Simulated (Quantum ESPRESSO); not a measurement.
# Near-edge structure at the Ag K edge of ScAg (Pm-3m), part 4 of 4

Aim: the near-edge shape at the Ag K edge of ScAg (Pm-3m), and what the core hole does to it.

Quantum ESPRESSO 7.5; X-ray absorption near-edge structure, plane-wave PAW PBEsol, one-electron final states by a Lanczos continued fraction.

So far. Step 13 (Spectrum with HCH, Ag atom 1): The scaled spectrum changes by 2 % r.m.s. The highest intensity below 24 eV stays at 23.9 eV. Step 16 (Spectrum with XCH, Ag atom 1): The scaled spectrum changes by 0 % r.m.s. The highest intensity below 24 eV stays at 23.9 eV.

## Step 17: Reference energy of the supercell

Level of this step: plane-wave PAW DFT, PBEsol, scalar-relativistic, self-consistent field (Quantum ESPRESSO).

The cell, mesh and cutoff change for the next run, so it gets a reference energy of its own.

The input, scf.in:

```
&control
   calculation='scf', prefix='x', pseudo_dir='../pp', outdir='tmp', tprnfor=.true.
/
&system
   ibrav=0, nat=8, ntyp=2, nbnd=54
   ecutwfc=75, ecutrho=600
   occupations='smearing', smearing='mv', degauss=0.015
/
&electrons
   conv_thr=8.0e-08, electron_maxstep=120
   mixing_beta=0.5
/
ATOMIC_SPECIES
Ag 1.0 Ag.pbesol-n-kjpaw.UPF
Sc 1.0 Sc.pbesol-spn-kjpaw.UPF
CELL_PARAMETERS angstrom
  3.41200000 3.41200000 3.41200000
  -3.41200000 3.41200000 -3.41200000
  -3.41200000 -3.41200000 3.41200000
ATOMIC_POSITIONS crystal
Ag   0.00000000 0.00000000 0.00000000
Ag   0.00000000 0.50000000 0.50000000
Ag   0.50000000 0.00000000 0.50000000
Ag   0.50000000 0.50000000 0.00000000
Sc   0.50000000 0.00000000 0.00000000
Sc   0.50000000 0.50000000 0.50000000
Sc   0.00000000 0.00000000 0.50000000
Sc   0.00000000 0.50000000 0.00000000
K_POINTS automatic
5 5 5 0 0 0
```

Run with:

```
$ OMP_NUM_THREADS=1 mpirun --oversubscribe --bind-to none -np 4 pw.x -nk 4 -in scf.in > scf.out
```

What it wrote:

```text
     [... banner and references ...]
[banner, memory and clock lines left out]
Found identity + (  0.0000 -0.5000 -0.5000) symmetry
     This is a supercell, fractional translations are disabled
     using ibrav=0 with symmetry is DISCOURAGED, use correct ibrav instead

     G-vector sticks info

     bravais-lattice index     =            0
     lattice parameter (alat)  =      11.1678  a.u.
     unit-cell volume          =    1072.2194 (a.u.)^3
[...]
atom    1 type  1   force =     0.00000000   -0.00000000    0.00000000
     atom    2 type  1   force =    -0.00000000    0.00000000    0.00000000
     atom    3 type  1   force =    -0.00000000    0.00000000    0.00000000
[...]
atom    7 type  2   force =     0.00000000   -0.00000000   -0.00000000
     atom    8 type  2   force =    -0.00000000    0.00000000    0.00000000

     Total force =     0.000000     Total SCF correction =     0.000000

     XML data file, charge density, pseudopotentials, collected wavefunctions
[key lines of the parts left out:]
!    total energy              =   -2021.66120293 Ry
the Fermi energy is    11.6088 ev
convergence has been achieved in  17 iterations
```

The job ended after 2 min (4 MPI ranks of Intel Xeon 6975P-C (Granite Rapids), shared host; peak memory 0.43 GiB).

Reference energy: -661451.622 eV with the cores included.

## Step 18: Supercell with XCH, Ag atom 1

A test of how far the result depends on this setting.

Changed against the first core-hole run: cutoff (Ry) to 75 and density cutoff (Ry) to 600.

Changes to scf.in since step 17:

```diff
@@ -4,3 +4,3 @@
 &system
-   ibrav=0, nat=8, ntyp=2, nbnd=54
+   ibrav=0, nat=8, ntyp=3, nbnd=55
    ecutwfc=75, ecutrho=600
@@ -13,2 +13,3 @@
 ATOMIC_SPECIES
+Ag0 1.0 Ag.pbesol-n-kjpaw-1sch.UPF
 Ag 1.0 Ag.pbesol-n-kjpaw.UPF
@@ -20,3 +21,3 @@
 ATOMIC_POSITIONS crystal
-Ag   0.00000000 0.00000000 0.00000000
+Ag0  0.00000000 0.00000000 0.00000000
 Ag   0.00000000 0.50000000 0.50000000
```

What it wrote:

```text
     [... banner and references ...]
[banner, memory and clock lines left out]
using ibrav=0 with symmetry is DISCOURAGED, use correct ibrav instead

     G-vector sticks info

     bravais-lattice index     =            0
     lattice parameter (alat)  =      11.1678  a.u.
     unit-cell volume          =    1072.2194 (a.u.)^3
     number of atoms/cell      =            8
     number of atomic types    =            3
[...]
atom    1 type  1   force =     0.00000000   -0.00000000   -0.00000000
     atom    2 type  2   force =     0.00000000   -0.00000000   -0.00000000
     atom    3 type  2   force =     0.00000000   -0.00000000   -0.00000000
[...]
atom    7 type  3   force =    -0.00000000   -0.00000000    0.00000000
     atom    8 type  3   force =    -0.00000000   -0.00000000    0.00000000

     Total force =     0.000000     Total SCF correction =     0.000000

     XML data file, charge density, pseudopotentials, collected wavefunctions
[key lines of the parts left out:]
!    total energy              =   -2008.60883264 Ry
the Fermi energy is    11.7527 ev
convergence has been achieved in  12 iterations
```

The job ended after 1.7 min (4 MPI ranks; peak memory 0.44 GiB; 6.6 min of CPU time).

Energy with the hole: -635844.965 eV, cores included.

## Step 19: Spectrum with XCH, Ag atom 1

Changed against the first core-hole run: cutoff (Ry) to 75 and density cutoff (Ry) to 600.

The input, xspectra.in:

```
&input_xspectra
   calculation='xanes_dipole', edge='K'
   prefix='x', outdir='tmp', xiabs=1, xe0=11.7527
   xonly_plot=.false., x_save_file='xanes.sav'
   xniter=3000, xcheck_conv=20, xerror=0.005
   xcoordcrys=.false., xepsilon(1)=1, xepsilon(2)=0, xepsilon(3)=0
/
&plot
   xnepoint=501, xemin=-10, xemax=70, terminator=.true., cut_occ_states=.true.
   xgamma=0.4
/
&pseudos
   filecore='../Ag.wfc'
/
&cut_occ
   cut_desmooth=0.1, cut_stepl=0.05, cut_stepu=0.05, cut_ierror=1e-5
/
5 5 5 0 0 0
```

Run with:

```
$ OMP_NUM_THREADS=1 mpirun --oversubscribe --bind-to none -np 4 xspectra.x -nk 4 -in xspectra.in > xspectra.out
```

What it wrote:

```text
     [... banner and references ...]
Reading input_file

     calculation: xanes_dipole

     xepsilon  [cartesian coordinates]:   1.000000   0.000000   0.000000

     xonly_plot: FALSE
        => complete calculation: Lanczos + spectrum plot

     filecore (core-wavefunction file): ../Ag.wfc

     main plot parameters:
        cut_occ_states: TRUE
        gamma_mode:  constant
        -> using xgamma [eV]:  0.40
        xemin [eV]: -10.00
        xemax [eV]:  70.00
        xnepoint:  501
        xe0 [eV]:  11.752700 (energy zero read in input file)

[...]
x_save_file name:
     ->  xanes.sav
     x_save_file version:  2

     ... End STEP 1 ...

     ... Begin STEP 2 ...

     The spectrum is calculated using the following parameters:
        xe0 [eV]:   11.7527
        the occupied states are elimintate from the spectrum
        xemin [eV]: -10.00
        xemax [eV]:  70.00
        xnepoint:  501
        constant broadening parameter [eV]:    0.400
        Core level energy [eV]: -0.2551E+05
         (from electron binding energy of neutral atoms in X-ray data booklet)

     Cross-section successfully written in xanes.dat

     ... End STEP 2 ...

                                END JOB XSpectra
```

Wall time 5.3 min (4 MPI ranks); peak memory 0.34 GiB.

```
E (eV)  first run  this run
  -2.0       0.29      0.29
  -1.0       0.35      0.35
   0.0       0.42      0.42
   1.0       0.49      0.49
   2.0       0.56      0.56
   3.0       0.63      0.63
   4.0       0.71      0.71
   5.0       0.81      0.81
   6.0       0.91      0.91
   7.0       1.02      1.02
   8.0       1.11      1.11
   9.0       1.18      1.18
  10.0       1.21      1.21
  11.0       1.22      1.22
  12.0       1.21      1.21
  13.0       1.19      1.19
  14.0       1.17      1.17
  15.0       1.14      1.14
  16.0       1.13      1.13
  17.0       1.13      1.14
  18.0       1.16      1.16
  19.0       1.19      1.19
  20.0       1.23      1.23
  21.0       1.26      1.26
  22.0       1.29      1.29
  23.0       1.32      1.32
  24.0       1.36      1.36
  25.0       1.40      1.41
  26.0       1.44      1.44
  27.0       1.47      1.47
  28.0       1.48      1.48
  29.0       1.48      1.48
  30.0       1.46      1.46
  31.0       1.44      1.45
  32.0       1.43      1.44
```

Against the first run the r.m.s. difference is 0 %. The highest intensity below 24 eV stays at 23.9 eV.

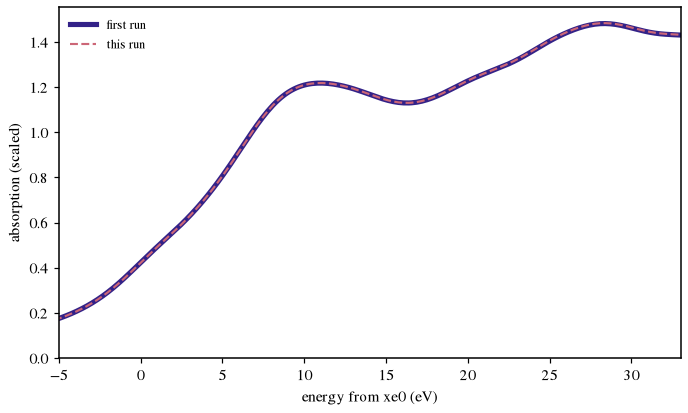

The effect of the change (cutoff (Ry) to 75 and density cutoff (Ry) to 600).

The photon energy of the zero moves by -0.01 eV.

## Step 20: What the core hole does

Both curves are counted from their own zero, so only the shift of weight within the empty states shows.

```csv
E (eV),no hole,XCH
-2.0,0.29,0.29
-1.0,0.35,0.35
0.0,0.42,0.42
1.0,0.49,0.49
2.0,0.54,0.56
3.0,0.60,0.63
4.0,0.67,0.71
5.0,0.76,0.81
6.0,0.85,0.91
7.0,0.96,1.02
8.0,1.06,1.11
9.0,1.15,1.18
10.0,1.20,1.21
11.0,1.24,1.22
12.0,1.24,1.21
13.0,1.24,1.19
14.0,1.22,1.17
15.0,1.19,1.14
16.0,1.17,1.13
17.0,1.17,1.13
18.0,1.19,1.16
19.0,1.22,1.19
20.0,1.25,1.23
21.0,1.28,1.26
22.0,1.31,1.29
23.0,1.34,1.32
24.0,1.38,1.36
25.0,1.42,1.40
26.0,1.46,1.44
27.0,1.50,1.47
28.0,1.53,1.48
29.0,1.54,1.48
30.0,1.53,1.46
31.0,1.52,1.44
32.0,1.50,1.43
```

With each curve scaled to its own mean, the area from −2 to 6 eV with the hole is 4.6 against 4.4, and the centre of weight from −1 to 20 eV moves by -0.2 eV (first and strongest maxima below 20 eV: 11.9 eV (1.24) without the hole, 11.0 eV (1.22) with it), a small effect on these measures.

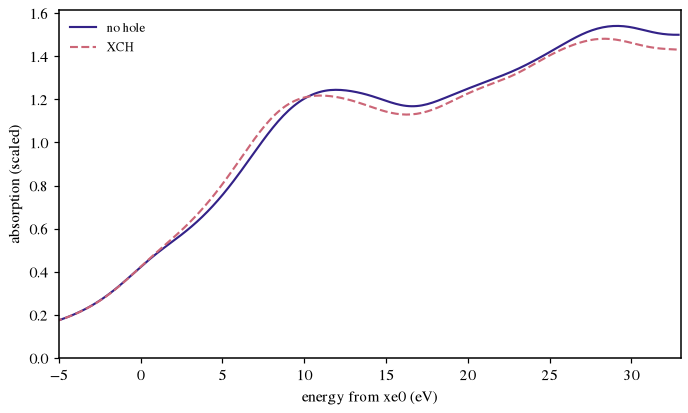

The Ag K edge with and without the core hole, each from its own zero; the highest intensity below 24 eV lies at 23.9 eV with the hole.

## Step 21: Runs not followed above

These runs aren't followed: redraws of a spectrum that repeat one shown, runs with a planted fault or a state judged unsound, or a program's part that gave no sound spectrum.

| program | step | status | elapsed |
| --- | --- | --- | --- |
| Quantum ESPRESSO | no core hole, redrawn | converged | 4.2 s |
| Quantum ESPRESSO | spectrum with XCH, redrawn | converged | 2.5 s |
| Quantum ESPRESSO | spectrum with XCH, redrawn | converged | 2.3 s |

## Step 22: Outcome

* absorber and edge: Ag K, atom 1 of the ground-state input (counted from 1)
* surroundings: 8 Sc at 2.95 Å and 6 Ag at 3.41 Å (cube and octahedron, as in bcc, site symmetry m-3m)
* highest intensity below 24 eV: 23.9 eV above the zero, height 1.36

In words: The Ag K edge of atom 1, with 8 Sc at 2.95 Å and 6 Ag at 3.41 Å (cube and octahedron, as in bcc, site symmetry m-3m), has its main maxima at 11.0 eV (1.22) and 28.4 eV (1.48) above the zero (Lorentzian half width 3.38 eV (not a setting of the program: the run's 0.4 eV curve was folded afterwards with a further Lorentzian)). With each curve scaled to its own mean, the area from −2 to 6 eV with the hole is 4.6 against 4.4, and the centre of weight from −1 to 20 eV moves by -0.2 eV (first and strongest maxima below 20 eV: 11.9 eV (1.24) without the hole, 11.0 eV (1.22) with it), a small effect on these measures. Changing the core hole to FCH alters the shape by 1 % r.m.s., so the result is insensitive to this choice. Changing the core hole from full to half alters the shape by 2 % r.m.s., so the result is insensitive to this choice. Changing the supercell atoms from 8 to 4 alters the shape by 0 % r.m.s., so this setting is converged. Changing the cutoff (Ry) to 75 and density cutoff (Ry) to 600 alters the shape by 0 % r.m.s., so this setting is converged. The holes are only 5.9 Å apart, so the shape is probably not converged with cell size; no larger cell was run here. Lifetime broadening is put in by hand, and intensities beyond about 20 eV depend on it and on the partial waves. The structure is a published determination, not relaxed.

[Banner, clock and machine lines of the logs are left out without a mark of their own.]

[Logs are printed without paths, hosts, clocks, repeated set-up lines and the standing remarks that a program may print on its own settings, such as how far it seeks lower states.]

[Hosts, paths, dates, database ids (printed as entryN), source tags and the programs' standing remarks are cut or masked in the printed files.]

[Lists of maxima count a maximum above −3 eV only where it reaches 4 % of the highest in the window and stands out from its surroundings by 2 % of it (1.5 % where it reaches 55 %); shoulders and weaker maxima are passed over, and of the rest the first, up to two pre-edge ones and the few strongest are named.]
